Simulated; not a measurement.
Single-point calculation of CH3BFNO2

The run: single-point calculation of CH3BFNO2. Method and program: RKS r2SCAN/def2-TZVPP.

The geometry was changed on purpose from one at this level: PBE0-D4/def2-TZVP. Figures and captions count atoms from 1; the log counts them from 0 in places.

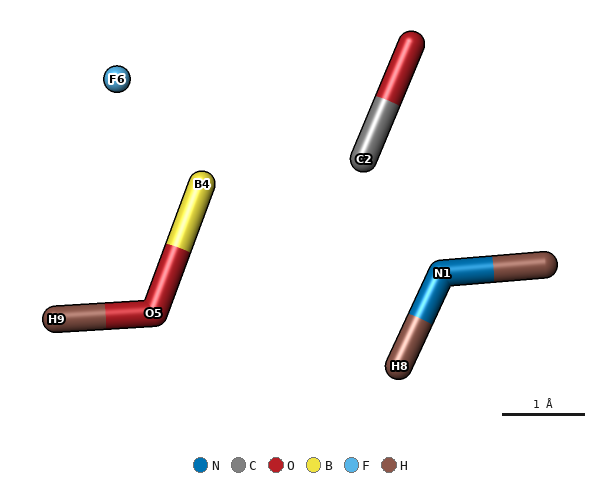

Fig. 1: The input geometry (stick view, seen on its broad side; atoms are numbered from 1 in the order of the input). Sticks are drawn by distance; a stretched bond gets none, so the picture shows separate pieces. Bond lengths as drawn: B–O 1.69 Å, C–O 1.52 Å, H–N 1.26 Å and H–O 1.20 Å.

Input:
```yaml
crystal:
  periodic: [false, false, false]
  atoms:
    - {symbol: N, position_ang: [1.228952, -1.072857, -0.906767]}
    - {symbol: C, position_ang: [1.089835, 0.247449, 0.145808]}
    - {symbol: O, position_ang: [2.290087, 1.006760, 0.690498]}
    - {symbol: B, position_ang: [-0.788368, 0.751155, 0.633971]}
    - {symbol: O, position_ang: [-2.076591, -0.137497, 0.002738]}
    - {symbol: F, position_ang: [-1.056639, 2.027717, 1.646922]}
    - {symbol: H, position_ang: [2.372432, -1.457726, -1.264459]}
    - {symbol: H, position_ang: [0.209938, -1.671608, -1.329731]}
    - {symbol: H, position_ang: [-3.159141, 0.248733, 0.359521]}
basis:
  gaussian: {orbitals: def2-TZVPP}
hamiltonian: {xc: {name: r2SCAN}}
scf: {lower_state_search: off}
output: {forces: true}
```

Run on 4 threads of Arm Neoverse V2, 23 GiB of memory available, shared host.

Run as:
```bash
dft run in.yaml --threads 4 --pin off --events-out ev --progress --plain --max-ram 10444MiB
```

The program's output:
```
Functional definition: r2SCAN
  name "r2SCAN"
  cite "Furness, Kaplan, Ning, Perdew & Sun, J. Phys. Chem. Lett. 11, 8208 (2020) doi:10.1021/acs.jpclett.0c02405"
  cite "Furness, Kaplan, Ning, Perdew & Sun, J. Phys. Chem. Lett. 11, 9248 (2020) doi:10.1021/acs.jpclett.0c03077"
  parent r2scan
  parameter k0 = 0.174
  parameter k1 = 0.065
  parameter a1 = 4.9479
  exchange = r2scan_x(k0 = k0, k1 = k1, a1 = a1)
  correlation = r2scan_c
these checks for a lower state are left out or cut short: stability, starts, cluster_reference, orbital_swaps, neighbouring_geometries, increment
1139 factors; their error is unknown
mean field evaluation 1: about -10041.8373 eV, gradient 8.7e1 eV
mean field evaluation 2: about -9842.4188 eV, gradient 2.6e2 eV
mean field evaluation 4: about -10050.6462 eV, gradient 5.0e1 eV
mean field evaluation 8: about -10055.5133 eV, gradient 3.3e0 eV
mean field evaluation 16: about -10055.5249 eV, gradient 5.1e-2 eV
mean field -10055.52490390 eV, -369.5337243387 hartree, gradient 7.1e-6 eV, S^2 0.000000; 0 other end points of the search recorded, 0 dependent functions left out
the calculation of the forces begins
reference -10055.52491629 eV, -369.5337247940 hartree; 23, 23 occupied and 205, 205 virtual orbitals, 1139 factors
Total energy: -10055.52491629 eV, -369.5337247940 hartree
Atom 0 at     1.228952    -1.072857    -0.906767 Å, force    -0.007927     0.830741     0.668651 eV/Å
Atom 1 at     1.089835     0.247449     0.145808 Å, force     4.787511     1.236794     0.758077 eV/Å
Atom 2 at     2.290087     1.006760     0.690498 Å, force    -8.070002    -5.296253    -3.814577 eV/Å
Atom 3 at    -0.788368     0.751155     0.633971 Å, force    -2.363404     0.563327     0.558048 eV/Å
Atom 4 at    -2.076591    -0.137497     0.002738 Å, force    -0.033538     4.508125     3.531808 eV/Å
Atom 5 at    -1.056639     2.027717     1.646922 Å, force     0.987369    -4.883608    -3.872797 eV/Å
Atom 6 at     2.372432    -1.457726    -1.264459 Å, force    -4.843451     1.748939     1.612140 eV/Å
Atom 7 at     0.209938    -1.671608    -1.329731 Å, force     4.251607     2.643849     1.882971 eV/Å
Atom 8 at    -3.159141     0.248733     0.359521 Å, force     5.291835    -1.351915    -1.324320 eV/Å
Dipole moment:    -0.623260    -0.697915    -0.520675 e Å
Checks for a lower state left out: stability, starts, cluster_reference, orbital_swaps, neighbouring_geometries, increment
```

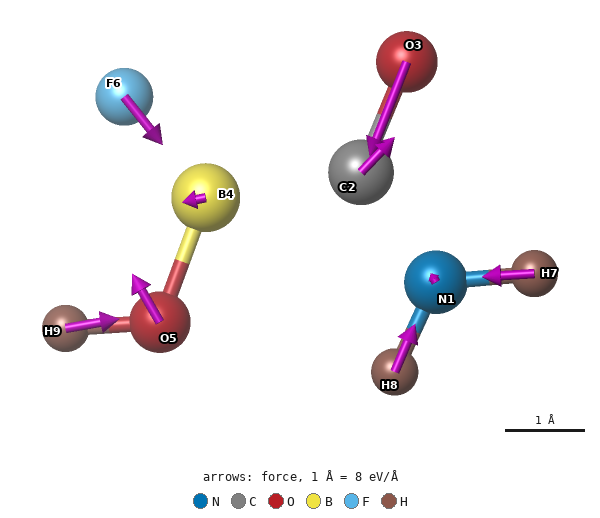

Fig. 2: Forces on the atoms as pink arrows (ball-and-stick view, seen on its broad side; atoms are numbered from 1 in the order of the input). The largest act on O3 (10.38 eV/Å); F6 (6.31 eV/Å); O5 (5.73 eV/Å); H9 (5.62 eV/Å), among others. The geometry is not a stationary point of this energy.

Key numbers:

| quantity | value |
| --- | --- |
| outcome | converged |
| total energy | −10055.5249 eV |
| largest force (length of the vector) | 10.379 eV/Å |
| dipole moment | 5.14 D |
| wall time | 2.7 s (CPU time 8.9 s) |
| peak memory | 0.41 GiB |
